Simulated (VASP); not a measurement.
# The band structure of ZrGeS

ZrGeS (space group P4/nmm, No. 129); a = 3.626 Å and c = 8.019 Å. These bands were taken from an r²SCAN calculation by VASP (8 × 8 × 4 k-points). Zero is the Fermi level.

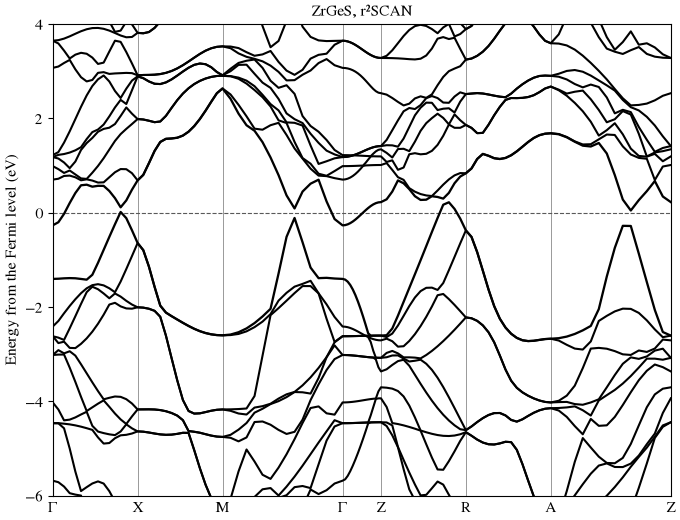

Two bands cross the Fermi level on these lines, so there is no gap. The lowest of them runs from −2.72 eV between A and R (about 27 % of the way from A) to 0.22 eV between R and Z (about 20 % of the way from R). Another, higher up, runs from −0.27 eV at Γ to 2.63 eV at M. Spin–orbit coupling isn't included.

Cost of the run (VASP, SCF and bands, r2SCAN, ZrGeS, 6 atoms, k-mesh 8×8×4, cutoff 410 eV): 3 min of wall time on 4 MPI ranks of Intel Xeon Platinum 8488C (Sapphire Rapids), shared host.
